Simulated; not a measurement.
This input was run:

```
crystal:
  lattice:
    - [4.0728244565, 0.0, 0.0]
    - [0.0, 5.7775372056, 0.0]
    - [0.0, 0.0, 8.1712695823]
  atoms:
    - { symbol: Sn, position: [0.5, 0.5, 0.5] }
    - { symbol: Ge, position: [0.0, 0.0, 0.7541991411] }
    - { symbol: Ge, position: [0.5, 0.5, 0.0] }
    - { symbol: Ge, position: [0.0, 0.0, 0.2458008589] }
    - { symbol: Se, position: [0.0, 0.5, 0.7633989526] }
    - { symbol: Se, position: [0.5, 0.0, 0.0] }
    - { symbol: Se, position: [0.0, 0.5, 0.2366010474] }
    - { symbol: Se, position: [0.5, 0.0, 0.5] }
basis:
  ecutwfc: 420
kpoints:
  mp_grid: { grid: [10, 8, 6] }
  band_path:
    path:
      - [[0.0, 0.0, 0.0], [0.5, 0.0, 0.0], [0.5, 0.5, 0.0], [0.0, 0.5, 0.0], [0.0, 0.0, 0.0], [0.0, 0.0, 0.5], [0.5, 0.0, 0.5], [0.5, 0.5, 0.5], [0.0, 0.5, 0.5], [0.0, 0.0, 0.5]]
      - [[0.5, 0.0, 0.0], [0.5, 0.0, 0.5]]
      - [[0.0, 0.5, 0.0], [0.0, 0.5, 0.5]]
      - [[0.5, 0.5, 0.0], [0.5, 0.5, 0.5]]
    npoints: 14
hamiltonian:
  xc: pbe
scf:
  occupations: { method: gaussian, width: 0.1 }
  n_extra_bands: 20
output:
  forces: true
  stress: true
  eigenvalues: true
  populations: true
  dos: { projected: true, de: 0.02, nscf_kmesh: { grid: [12, 10, 8] } }
  bader: true
  write_density: true
  write_potential: true
  elf: true
  volumetric_format: npy
```

Launched with:
```bash
dft run input.yaml --threads 1 --pin off --max-ram 2560MiB --backend cpu --events-out ev --progress --plain --runs-dir out
```

What will the band structure look like? The path is Γ–X–S–Y–Γ–Z–U–R–T–Z|X–U|Y–T|S–R.

A semimetal: bands cross the Fermi level along this path, but there are almost no states there. The last band that the electron count would fill rises to 0.09 eV above the Fermi level between S and R, leaving holes there, and the next band dips to 0.05 eV below it at S, holding electrons: an overlap of 0.14 eV, small enough to call it a semimetal. At Γ the nearest levels lie 0.84 eV below and 1.11 eV above the Fermi level.

The structure is an invented one, so it need not be a known or stable phase.

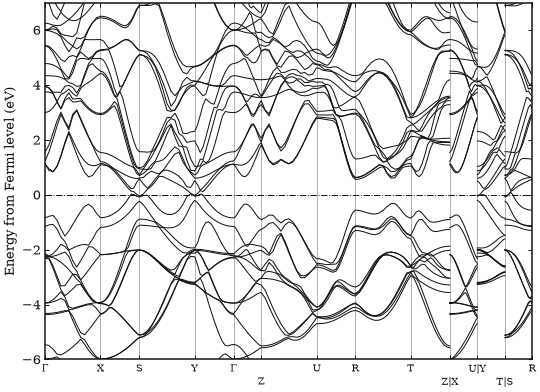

Band structure. Energies are counted from the Fermi level.

The PBE single point behind this (8 atoms in its input) took 12 min of wall time on one thread of Intel Xeon at 2.5 GHz (Skylake/Cascade Lake), with a peak memory of 2.1 GiB. The host was shared, so the time is rough. The program was a development build.
